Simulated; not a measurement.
# Cs2CdCl4 (I4/mmm): least direct gap against volume

The cell of Cs2CdCl4 (I4/mmm) is scaled evenly and the response computed anew at each volume, on one mesh. The atoms keep their fractional positions.

Symmetry: I4/mmm, No. 139, tetragonal system. The conventional cell has a = 5.260 Å, b = 5.260 Å, c = 16.880 Å, α = 90.00°, β = 90.00°, γ = 90.00°. Cs on site e has 9 Cl at 3.51 to 3.72 Å as nearest neighbours. Cd on site a has 6 Cl at 2.52 to 2.63 Å as nearest neighbours. Around Cl on site c lie 2 Cd at 2.63 Å. Around Cl on site e lie 1 Cd at 2.52 Å.

Method: PBEsol, independent particles, k-mesh 6×6×6 with interpolation inside its cells, Gaussian parameter 0.1 eV.

Launch of the response step: `dft run input.yaml --threads 4 --pin off --max-ram 8192MiB --backend cpu --events-out ev --progress --plain --runs-dir out`. The series took 17.9 min in all, on 4 threads of Intel(R) Xeon(R) Processor @ 2.50GHz (Skylake/Cascade Lake), with other jobs on the host.

| V/V₀ | V (Å³, primitive cell) | least direct gap (eV) |
| --- | --- | --- |
| 0.94 | 219.50 | 4.172 |
| 0.96 | 224.17 | ? |
| 0.98 | 228.84 | 3.956 |
| 1.00 | 233.51 | 3.853 |
| 1.02 | 238.18 | 3.753 |
| 1.04 | 242.86 | 3.657 |
| 1.06 | 247.53 | 3.563 |

For small changes the quantity should be close to linear in ln V.

Working, on the rows shown:

| x = ln(V/V₀) | y = least direct gap |
| --- | --- |
| -0.0618754 | 4.172 |
| -0.0202027 | 3.956 |
| 0 | 3.853 |
| 0.0198026 | 3.753 |
| 0.0392207 | 3.657 |
| 0.0582689 | 3.563 |

Means: x̄ = 0.005869, ȳ = 3.8257. Σ(x − x̄)(y − ȳ) = -0.04742, Σ(x − x̄)² = 0.009356. Slope = -0.04742 / 0.009356 = -5.069; intercept = ȳ − slope · x̄ = 3.8554. The line misses the rows shown by at most 0.003 eV.

Question: Predict the last column of the withheld row from the fit.

Answer: At x = -0.040822 the line gives y = 4.0623 eV. The run gave 4.062 eV, so the interpolation holds to the digits printed.

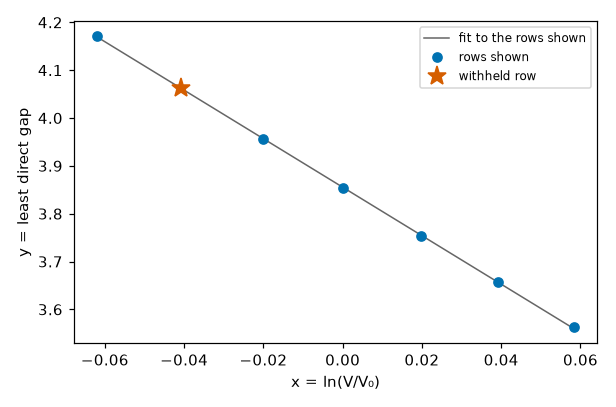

Between the rows on either side of x = 0 the slope is (3.753 − 3.956) / (0.019803 − (-0.020203)) = -5.074. That is a volume deformation potential of -5.1 eV: the least direct gap on this mesh widens by 51 meV for each per cent of compression. PBEsol gaps are as a rule too small. Spin-orbit coupling is left out.
